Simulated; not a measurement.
**C3H5ClO: a spread of methods and bases**

How do the results and run time of C3H5ClO respond when the settings are drawn wide?

Method: the settings change from run to run; program: unnamed code, Gaussian basis.

### 1 The geometry

The geometry comes from an earlier relaxation with PBE0-D4 in a triple-zeta def2 set; it is a stationary point, not always the lowest conformer.

10 atoms, charge 0, spin multiplicity 1.

Atoms are counted from 1 here; the program's logs count them from 0.

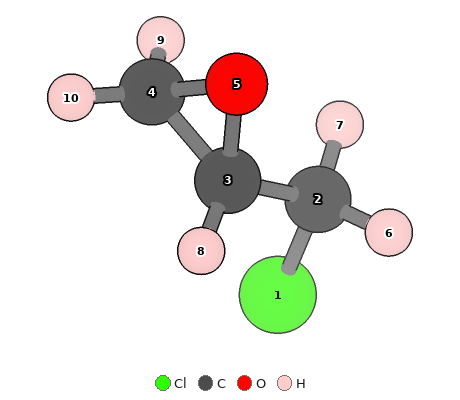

The structure; chlorine green, carbon dark grey, oxygen red, hydrogen pink; atoms are numbered from 1 in the order of the file.

As a file:

```
Cl   -2.2549   -0.5604    0.7610
C    -0.9803    0.6104    0.3378
C     0.0305   -0.0298   -0.5591
C     1.2328   -0.6415   -0.0118
O     1.2771    0.6396   -0.6247
H    -1.4687    1.4530   -0.1510
H    -0.5128    0.9502    1.2610
H    -0.3498   -0.3893   -1.5134
H     1.3809   -0.6471    1.0654
H     1.7280   -1.4364   -0.5622
```

### 2 PBE0-DH/x2c-TZVPPall

This run has multiplicity 3, atoms shaken by 0.15 Å, relativity set to none, the search for lower states set to off.

The input, in.yaml:

```yaml
crystal:
  periodic: [false, false, false]
  atoms:
    - {symbol: Cl, position_ang: [-2.318317, -0.730704, 0.530994]}
    - {symbol: C, position_ang: [-1.087012, 0.494998, 0.527402]}
    - {symbol: C, position_ang: [-0.110902, -0.054579, -0.542452]}
    - {symbol: C, position_ang: [1.236529, -0.500292, 0.321536]}
    - {symbol: O, position_ang: [1.255218, 0.632357, -0.511307]}
    - {symbol: H, position_ang: [-1.365813, 1.272528, -0.273169]}
    - {symbol: H, position_ang: [-0.600841, 0.921738, 1.138754]}
    - {symbol: H, position_ang: [-0.329132, -0.728414, -1.443596]}
    - {symbol: H, position_ang: [1.201508, -0.522689, 1.206254]}
    - {symbol: H, position_ang: [1.716801, -1.506424, -0.424898]}
basis:
  gaussian: {orbitals: x2c-TZVPPall}
magnetization: {spin_polarized: true, initial_magnetization: 2}
hamiltonian: {xc: {name: PBE0-DH}, pseudopotentials: {relativity: none}}
scf: {lower_state_search: off}
```

Command:

```console
$ dft run in.yaml --threads 4 --pin off --events-out ev --progress --plain --max-ram 10444MiB
```

What it wrote:

```text
Functional definition: PBE0-DH
  name "PBE0-DH"
  cite "Brémond & Adamo, J. Chem. Phys. 135, 024106 (2011) doi:10.1063/1.3604569"
  cite "Perdew, Burke & Ernzerhof, Phys. Rev. Lett. 77, 3865 (1996) doi:10.1103/PhysRevLett.77.3865"
  parameter a = 1/2
  parameter c = 1/8
  exchange = (1 - a)*pbe_x + a*exact_x
  correlation = (1 - c)*pbe_c + c*(mp2_os + mp2_ss)
these checks for a lower state are left out or cut short: stability, starts, cluster_reference, orbital_swaps, neighbouring_geometries, increment
1419 factors; integrals over basis functions are off by at most 1.2e-3 eV
mean field evaluation 1: about -17724.5306 eV, gradient 3.4e1 eV
mean field evaluation 2: about -17724.7333 eV, gradient 3.4e1 eV
mean field evaluation 4: about -17730.4240 eV, gradient 9.1e0 eV
mean field evaluation 8: about -17731.4424 eV, gradient 1.6e0 eV
mean field evaluation 16: about -17731.7058 eV, gradient 1.0e-1 eV
mean field evaluation 32: about -17731.7065 eV, gradient 1.1e-4 eV
mean field -17731.70654487 eV, -651.6281965416 hartree, gradient 8.9e-6 eV, S^2 2.016872; 0 other end points of the search recorded, 0 dependent functions left out
9 core orbitals not correlated: weight in the atoms' cores, before any rotation towards them, 1.000 or more for the frozen orbitals, at most 0.000 for the correlated occupied ones
reference -17731.70656364 eV, -651.6281972313 hartree; 16, 14 occupied and 211, 213 virtual orbitals, 1419 factors
second order -30.90761401 eV of doubles, -0.00000000 eV of singles
WARN: the results are in doubt because the basis set is contracted for relativity, which is off
Total energy: -17735.57001539 eV, -651.7701764644 hartree
In doubt: the basis set is contracted for relativity, which is off
Checks for a lower state left out: stability, starts, cluster_reference, orbital_swaps, neighbouring_geometries, increment
```

Wall time 7 s (4 threads of Arm Neoverse V1, shared host); peak memory 0.68 GiB.

⟨S²⟩ 2.017. The log holds a warning on this run.

### 3 SVWN5/x2c-TZVPPall

This run has atoms shaken by 0.03 Å, finite nuclei.

The input, in.yaml:

```yaml
crystal:
  periodic: [false, false, false]
  atoms:
    - {symbol: Cl, position_ang: [-2.271928, -0.513855, 0.701184]}
    - {symbol: C, position_ang: [-0.978182, 0.606243, 0.362463]}
    - {symbol: C, position_ang: [0.013633, -0.045410, -0.551711]}
    - {symbol: C, position_ang: [1.216460, -0.619425, -0.031628]}
    - {symbol: O, position_ang: [1.338634, 0.645301, -0.613813]}
    - {symbol: H, position_ang: [-1.452962, 1.431553, -0.132317]}
    - {symbol: H, position_ang: [-0.542320, 0.909502, 1.277376]}
    - {symbol: H, position_ang: [-0.365359, -0.358219, -1.470295]}
    - {symbol: H, position_ang: [1.352719, -0.689925, 1.041130]}
    - {symbol: H, position_ang: [1.704566, -1.458892, -0.568076]}
basis:
  gaussian: {orbitals: x2c-TZVPPall, nuclear_model: gaussian}
hamiltonian: {xc: {name: SVWN5}}
output: {forces: true}
```

Launched as before.

What it wrote, cut to the lines that bear on the results:

```text
Functional definition: SVWN5
  name "SVWN5"
  cite "Dirac, Proc. Camb. Phil. Soc. 26, 376 (1930) doi:10.1017/S0305004100016108"
  cite "Slater, Phys. Rev. 81, 385 (1951) doi:10.1103/PhysRev.81.385"
  cite "Vosko, Wilk & Nusair, Can. J. Phys. 58, 1200 (1980) doi:10.1139/p80-159"
[...]
1283 factors; their error is unknown
[...]
mean field -17719.71030800 eV, -651.1873429679 hartree, gradient 3.0e-5 eV, S^2 0.000000; 0 other end points of the search recorded, 0 dependent functions left out
[...]
reference -17719.71034281 eV, -651.1873442472 hartree; 24, 24 occupied and 212, 212 virtual orbitals, 1283 factors
Total energy: -17719.71034281 eV, -651.1873442472 hartree
Relativity: scalar
Atom 0 at    -2.271928    -0.513855     0.701184 Å, force    -0.519359    -0.638811     0.221803 eV/Å
Atom 1 at    -0.978182     0.606243     0.362463 Å, force     0.298424    -0.792033    -1.434149 eV/Å
Atom 2 at     0.013633    -0.045410    -0.551711 Å, force     1.011170     1.792176     1.833009 eV/Å
Atom 3 at     1.216460    -0.619425    -0.031628 Å, force     0.828447    -1.184348    -0.148096 eV/Å
Atom 4 at     1.338634     0.645301    -0.613813 Å, force    -1.391203    -0.300371    -0.092290 eV/Å
Atom 5 at    -1.452962     1.431553    -0.132317 Å, force    -0.210483     0.866828    -0.324526 eV/Å
Atom 6 at    -0.542320     0.909502     1.277376 Å, force     0.713201     0.449787     1.195822 eV/Å
Atom 7 at    -0.365359    -0.358219    -1.470295 Å, force    -0.613114    -0.590528    -1.867014 eV/Å
Atom 8 at     1.352719    -0.689925     1.041130 Å, force     0.026982     0.135869     0.597706 eV/Å
Atom 9 at     1.704566    -1.458892    -0.568076 Å, force    -0.144065     0.261432     0.017736 eV/Å
Dipole moment:     0.014224    -0.086805     0.035264 e Å
```

It took 1.8 s on 4 threads of Arm Neoverse V1, shared host.

Largest force 2.756 eV/Å, dipole 0.46 D.

### 4 B3LYP/aug-cc-pVTZ

This run has coordinates scaled by 1.05, D4 dispersion.

The input, in.yaml:

```yaml
crystal:
  periodic: [false, false, false]
  atoms:
    - {symbol: Cl, position_ang: [-2.367652, -0.588447, 0.799099]}
    - {symbol: C, position_ang: [-1.029274, 0.640894, 0.354657]}
    - {symbol: C, position_ang: [0.032070, -0.031318, -0.587075]}
    - {symbol: C, position_ang: [1.294441, -0.673543, -0.012396]}
    - {symbol: O, position_ang: [1.340960, 0.671606, -0.655977]}
    - {symbol: H, position_ang: [-1.542115, 1.525623, -0.158583]}
    - {symbol: H, position_ang: [-0.538432, 0.997747, 1.324023]}
    - {symbol: H, position_ang: [-0.367242, -0.408743, -1.589030]}
    - {symbol: H, position_ang: [1.449949, -0.679501, 1.118687]}
    - {symbol: H, position_ang: [1.814445, -1.508185, -0.590360]}
basis:
  gaussian: {orbitals: aug-cc-pVTZ}
hamiltonian: {xc: {name: B3LYP}, dispersion: d4}
```

The command is unchanged.

What it wrote, cut to the lines that bear on the results:

```text
Functional definition: B3LYP
  name "B3LYP"
  cite "Stephens, Devlin, Chabalowski & Frisch, J. Phys. Chem. 98, 11623 (1994) doi:10.1021/j100096a001"
  cite "Becke, Phys. Rev. A 38, 3098 (1988) doi:10.1103/PhysRevA.38.3098"
  cite "Lee, Yang & Parr, Phys. Rev. B 37, 785 (1988) doi:10.1103/PhysRevB.37.785"
  cite "Vosko, Wilk & Nusair, Can. J. Phys. 58, 1200 (1980) doi:10.1139/p80-159"
[...]
1492 factors; their error is unknown
[...]
mean field -17763.56477806 eV, -652.7989650171 hartree, gradient 4.9e-5 eV, S^2 0.000000; 0 other end points of the search recorded, 0 dependent functions left out
reference -17763.56509028 eV, -652.7989764910 hartree; 24, 24 occupied and 325, 325 virtual orbitals, 1492 factors
Total energy: -17763.85966681 eV, -652.8098019788 hartree
```

Run time: 5.5 s. Hardware: 4 threads of Arm Neoverse V1, shared host; peak memory 0.87 GiB.

### 5 rPW86-PBE/pcseg-2

Set apart from the defaults: multiplicity 3, high accuracy, the search for lower states set to off.

The input, in.yaml:

```yaml
crystal:
  periodic: [false, false, false]
  atoms:
    - {symbol: Cl, position_ang: [-2.254907, -0.560426, 0.761047]}
    - {symbol: C, position_ang: [-0.980261, 0.610375, 0.337769]}
    - {symbol: C, position_ang: [0.030543, -0.029826, -0.559119]}
    - {symbol: C, position_ang: [1.232801, -0.641469, -0.011806]}
    - {symbol: O, position_ang: [1.277104, 0.639625, -0.624740]}
    - {symbol: H, position_ang: [-1.468681, 1.452975, -0.151031]}
    - {symbol: H, position_ang: [-0.512792, 0.950235, 1.260974]}
    - {symbol: H, position_ang: [-0.349754, -0.389279, -1.513362]}
    - {symbol: H, position_ang: [1.380904, -0.647144, 1.065417]}
    - {symbol: H, position_ang: [1.728043, -1.436367, -0.562248]}
basis:
  gaussian: {orbitals: pcseg-2}
magnetization: {spin_polarized: true, initial_magnetization: 2}
hamiltonian: {xc: {name: rPW86-PBE}}
accuracy: high
scf: {lower_state_search: off}
output: {forces: true}
```

The command is unchanged.

What it wrote, cut to the lines that bear on the results:

```text
Functional definition: rPW86-PBE
  name "rPW86-PBE"
  cite "Murray, Lee & Langreth, J. Chem. Theory Comput. 5, 2754 (2009) doi:10.1021/ct900365q"
  cite "Perdew, Burke & Ernzerhof, Phys. Rev. Lett. 77, 3865 (1996) doi:10.1103/PhysRevLett.77.3865"
  parent pbe
[...]
4100 factors; integrals over basis functions are off by at most 5.1e-9 eV
[...]
mean field -17779.04842041 eV, -653.3679783783 hartree, gradient 3.0e-8 eV, S^2 2.002712; 0 other end points of the search recorded, 0 dependent functions left out
[...]
reference -17779.04843457 eV, -653.3679788987 hartree; 25, 23 occupied and 199, 201 virtual orbitals, 4100 factors
Total energy: -17779.04843457 eV, -653.3679788987 hartree
Atom 0 at    -2.254907    -0.560426     0.761047 Å, force    -5.039738    -4.631851     1.767122 eV/Å
Atom 1 at    -0.980261     0.610375     0.337769 Å, force     4.311660     4.163143    -1.091302 eV/Å
Atom 2 at     0.030543    -0.029826    -0.559119 Å, force    -2.082582    -0.165481    -0.107647 eV/Å
Atom 3 at     1.232801    -0.641469    -0.011806 Å, force     0.180500    -1.247582     0.726146 eV/Å
Atom 4 at     1.277104     0.639625    -0.624740 Å, force     2.300782     1.462293    -0.888731 eV/Å
Atom 5 at    -1.468681     1.452975    -0.151031 Å, force    -0.034777     0.097937    -0.366456 eV/Å
Atom 6 at    -0.512792     0.950235     1.260974 Å, force     0.045779     0.103005     0.097819 eV/Å
Atom 7 at    -0.349754    -0.389279    -1.513362 Å, force    -0.019843     0.181324    -0.179829 eV/Å
Atom 8 at     1.380904    -0.647144     1.065417 Å, force     0.118619     0.027299     0.072976 eV/Å
Atom 9 at     1.728043    -1.436367    -0.562248 Å, force     0.219601     0.009913    -0.030099 eV/Å
Dipole moment:     0.338534    -0.200914    -0.052816 e Å
Checks for a lower state left out: stability, starts, cluster_reference, orbital_swaps, neighbouring_geometries, increment
```

It took 27 s on 4 threads of Arm Neoverse V1, shared host; peak memory 1.1 GiB.

Largest force 7.069 eV/Å, dipole 1.91 D, ⟨S²⟩ 2.003.

### 6 wB97M-V/6-31G*

Options: multiplicity 3, restricted open-shell orbitals, the search for lower states set to full.

in.yaml: that of step 5 with these lines changed.

```diff
@@ -14,7 +14,6 @@
 basis:
-  gaussian: {orbitals: pcseg-2}
-magnetization: {spin_polarized: true, initial_magnetization: 2}
-hamiltonian: {xc: {name: rPW86-PBE}}
-accuracy: high
-scf: {lower_state_search: off}
+  gaussian: {orbitals: "6-31G*"}
+magnetization: {spin_polarized: false, initial_magnetization: 2}
+hamiltonian: {xc: {name: wB97M-V}}
+scf: {lower_state_search: full}
 output: {forces: true}
```

Launched as before.

What it wrote, cut to the lines that bear on the results:

```text
Functional definition: wB97M-V
  name "wB97M-V"
  cite "Mardirossian & Head-Gordon, J. Chem. Phys. 144, 214110 (2016) doi:10.1063/1.4952647"
  cite "Becke, J. Chem. Phys. 107, 8554 (1997) doi:10.1063/1.475007"
  cite "Vydrov & Van Voorhis, J. Chem. Phys. 133, 244103 (2010) doi:10.1063/1.3521275"
  # Of w^i u^j: cxij and so on, Table III.
[...]
  gx(w, u) = 1 - cx + cx01*u + cx10*w
  gss(w, u) = css00 + css04*u^4 + css10*w + css20*w^2 + css43*w^4*u^3
  gos(w, u) = cos00 + cos10*w + (cos20 + cos21*u)*w^2 + (cos60 + cos61*u)*w^6
[...]
      + integral(e_c_pw_mod_opposite_spin*gos(b97_w_opposite, b97_u_opposite)) + vv10(b, c)
888 factors; integrals over basis functions are off by at most 6.9e-4 eV
227 factors; integrals over basis functions are off by at most 3.7e-6 eV
[...]
Atom 0 at    -2.254907    -0.560426     0.761047 Å, force    -6.372846    -5.531480     2.144823 eV/Å
Atom 1 at    -0.980261     0.610375     0.337769 Å, force     6.326006     3.957962    -2.239843 eV/Å
Atom 2 at     0.030543    -0.029826    -0.559119 Å, force    -0.938817     0.855867     0.118243 eV/Å
Atom 3 at     1.232801    -0.641469    -0.011806 Å, force     0.269744    -0.232449     0.174802 eV/Å
Atom 4 at     1.277104     0.639625    -0.624740 Å, force     0.868607     0.151681    -0.382730 eV/Å
Atom 5 at    -1.468681     1.452975    -0.151031 Å, force    -0.281533     0.546691    -0.101178 eV/Å
Atom 6 at    -0.512792     0.950235     1.260974 Å, force    -0.017758     0.481345     0.331569 eV/Å
Atom 7 at    -0.349754    -0.389279    -1.513362 Å, force    -0.000664    -0.076434    -0.168683 eV/Å
Atom 8 at     1.380904    -0.647144     1.065417 Å, force     0.059039    -0.040296     0.113766 eV/Å
Atom 9 at     1.728043    -1.436367    -0.562248 Å, force     0.088222    -0.112888     0.009232 eV/Å
Dipole moment:    -0.193462    -0.195627     0.104969 e Å
```

It took 52 s on 4 threads of Arm Neoverse V1, shared host.

Largest force 8.707 eV/Å, dipole 1.41 D.

### 7 B2PLYP/cc-pVDZ

Set apart from the defaults: unrestricted orbitals.

in.yaml: that of step 6 with these lines changed.

```diff
@@ -14,6 +14,4 @@
 basis:
-  gaussian: {orbitals: "6-31G*"}
-magnetization: {spin_polarized: false, initial_magnetization: 2}
-hamiltonian: {xc: {name: wB97M-V}}
-scf: {lower_state_search: full}
-output: {forces: true}
+  gaussian: {orbitals: cc-pVDZ}
+magnetization: {spin_polarized: true, initial_magnetization: 0}
+hamiltonian: {xc: {name: B2PLYP}}
```

Launched as before.

What it wrote, cut to the lines that bear on the results:

```text
Functional definition: B2PLYP
  name "B2PLYP"
  cite "Grimme, J. Chem. Phys. 124, 034108 (2006) doi:10.1063/1.2148954"
  cite "Becke, Phys. Rev. A 38, 3098 (1988) doi:10.1103/PhysRevA.38.3098"
  cite "Lee, Yang & Parr, Phys. Rev. B 37, 785 (1988) doi:10.1103/PhysRevB.37.785"
[...]
930 factors; integrals over basis functions are off by at most 1.2e-3 eV
[...]
mean field -17745.32987095 eV, -652.1288445408 hartree, gradient 4.4e-6 eV, S^2 0.000000; 0 other end points of the search recorded, 0 dependent functions left out
9 core orbitals not correlated: weight in the atoms' cores, before any rotation towards them, 1.000 or more for the frozen orbitals, at most 0.000 for the correlated occupied ones
reference -17745.33001486 eV, -652.1288498295 hartree; 15, 15 occupied and 75, 75 virtual orbitals, 930 factors
second order -24.28883889 eV of doubles, -0.00000000 eV of singles
Total energy: -17751.88800136 eV, -652.3698513883 hartree
```

Wall time 2 s (4 threads of Arm Neoverse V1, shared host).

⟨S²⟩ 0.000.

### 8 PBEsol/def2-TZVPD

in.yaml: that of step 7 with these lines changed.

```diff
@@ -14,4 +14,3 @@
 basis:
-  gaussian: {orbitals: cc-pVDZ}
-magnetization: {spin_polarized: true, initial_magnetization: 0}
-hamiltonian: {xc: {name: B2PLYP}}
+  gaussian: {orbitals: def2-TZVPD}
+hamiltonian: {xc: {name: PBEsol}}
```

Same command.

What it wrote:

```text
Functional definition: PBEsol
  name "PBEsol"
  cite "Perdew et al., Phys. Rev. Lett. 100, 136406 (2008) doi:10.1103/PhysRevLett.100.136406"
  cite "Perdew, Burke & Ernzerhof, Phys. Rev. Lett. 77, 3865 (1996) doi:10.1103/PhysRevLett.77.3865"
  parent pbesol
  exchange = pbesol_x
  correlation = pbesol_c
1241 factors; their error is unknown
mean field evaluation 1: about -17702.8599 eV, gradient 6.6e1 eV
mean field evaluation 2: about -17680.4904 eV, gradient 1.2e2 eV
mean field evaluation 4: about -17712.5924 eV, gradient 1.5e1 eV
mean field evaluation 8: about -17712.9869 eV, gradient 3.0e-1 eV
mean field evaluation 16: about -17712.9400 eV, gradient 2.1e-4 eV
mean field -17712.94003269 eV, -650.9385399395 hartree, gradient 4.7e-5 eV, S^2 0.000000; 0 other end points of the search recorded, 0 dependent functions left out
reference -17712.94009826 eV, -650.9385423492 hartree; 24, 24 occupied and 218, 218 virtual orbitals, 1241 factors
Total energy: -17712.94009826 eV, -650.9385423492 hartree
```

Wall time 2.3 s (4 threads of Arm Neoverse V1, shared host).

### 9 rPW86-PBE/STO-3G

in.yaml: that of step 8 with these lines changed.

```diff
@@ -14,3 +14,3 @@
 basis:
-  gaussian: {orbitals: def2-TZVPD}
-hamiltonian: {xc: {name: PBEsol}}
+  gaussian: {orbitals: STO-3G}
+hamiltonian: {xc: {name: rPW86-PBE}}
```

The command is unchanged.

What it wrote:

```text
Functional definition: rPW86-PBE
  name "rPW86-PBE"
  cite "Murray, Lee & Langreth, J. Chem. Theory Comput. 5, 2754 (2009) doi:10.1021/ct900365q"
  cite "Perdew, Burke & Ernzerhof, Phys. Rev. Lett. 77, 3865 (1996) doi:10.1103/PhysRevLett.77.3865"
  parent pbe
  exchange = rpw86_x
  correlation = pbe_c
454 factors; integrals over basis functions are off by at most 3.2e-5 eV
mean field evaluation 1: about -17576.2127 eV, gradient 1.9e1 eV
mean field evaluation 2: about -17574.4885 eV, gradient 3.2e1 eV
mean field evaluation 4: about -17577.3636 eV, gradient 1.4e0 eV
mean field evaluation 8: about -17577.2647 eV, gradient 2.9e-2 eV
mean field -17577.26472893 eV, -645.9525644904 hartree, gradient 1.1e-5 eV, S^2 0.000000; 0 other end points of the search recorded, 0 dependent functions left out
reference -17577.26479474 eV, -645.9525669088 hartree; 24, 24 occupied and 10, 10 virtual orbitals, 454 factors
Total energy: -17577.26479474 eV, -645.9525669088 hartree
```

Wall time 0.9 s (4 threads of Arm Neoverse V1, shared host).

### 10 PBE-QIDH/def2-TZVPD

in.yaml: that of step 9 with these lines changed.

```diff
@@ -14,3 +14,3 @@
 basis:
-  gaussian: {orbitals: STO-3G}
-hamiltonian: {xc: {name: rPW86-PBE}}
+  gaussian: {orbitals: def2-TZVPD}
+hamiltonian: {xc: {name: PBE-QIDH}}
```

Launched as before.

What it wrote, cut to the lines that bear on the results:

```text
Functional definition: PBE-QIDH
  name "PBE-QIDH"
  cite "Brémond, Sancho-García, Pérez-Jiménez & Adamo, J. Chem. Phys. 141, 031101 (2014) doi:10.1063/1.4890314"
  cite "Perdew, Burke & Ernzerhof, Phys. Rev. Lett. 77, 3865 (1996) doi:10.1103/PhysRevLett.77.3865"
[...]
1607 factors; integrals over basis functions are off by at most 9.0e-4 eV
[...]
mean field -17740.88963154 eV, -651.9656687523 hartree, gradient 2.1e-6 eV, S^2 0.000000; 0 other end points of the search recorded, 0 dependent functions left out
9 core orbitals not correlated: weight in the atoms' cores, before any rotation towards them, 1.000 or more for the frozen orbitals, at most 0.000 for the correlated occupied ones
reference -17740.88965031 eV, -651.9656694420 hartree; 15, 15 occupied and 218, 218 virtual orbitals, 1607 factors
second order -28.03311087 eV of doubles, -0.00000000 eV of singles
Total energy: -17750.23402060 eV, -652.3090687164 hartree
```

It took 6.5 s on 4 threads of Arm Neoverse V1, shared host; peak memory 0.74 GiB.

### 11 The runs in one table

| level | charge | multiplicity | geometry | functions | energy (eV) | time |
| --- | --- | --- | --- | --- | --- | --- |
| PBE0-DH/x2c-TZVPPall | 0 | 3 | shaken | 236 | -17735.570 | 7 s |
| SVWN5/x2c-TZVPPall | 0 | 1 | shaken | 236 | -17719.710 | 1.8 s |
| B3LYP/aug-cc-pVTZ | 0 | 1 | scaled | 349 | -17763.860 | 5.5 s |
| rPW86-PBE/pcseg-2 | 0 | 3 | relaxed | 224 | -17779.048 | 27 s |
| wB97M-V/6-31G* | 0 | 3 | relaxed | 89 | -17750.452 | 52 s |
| B2PLYP/cc-pVDZ | 0 | 1 | relaxed | 99 | -17751.888 | 2 s |
| PBEsol/def2-TZVPD | 0 | 1 | relaxed | 242 | -17712.940 | 2.3 s |
| rPW86-PBE/STO-3G | 0 | 1 | relaxed | 34 | -17577.265 | 0.9 s |
| PBE-QIDH/def2-TZVPD | 0 | 1 | relaxed | 242 | -17750.234 | 6.5 s |

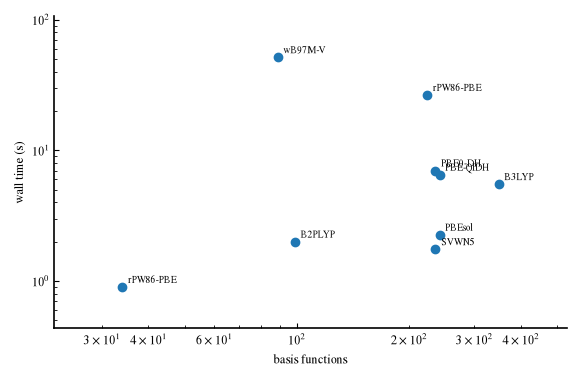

Wall time against the number of basis functions (shared host).

### 12 What came out

```
                                         quantity                    value
                                             runs                        9
                                         quickest  rPW86-PBE/STO-3G, 0.9 s
                                          slowest     wB97M-V/6-31G*, 52 s
spread of total energies, same state and geometry                 174.6 eV
```

Run time spans a factor of 57, from rPW86-PBE/STO-3G to wB97M-V/6-31G*. The jobs differ in tasks and options as well as level. Total energies at one charge and spin differ by 175 eV between levels, so only differences within one level mean anything.
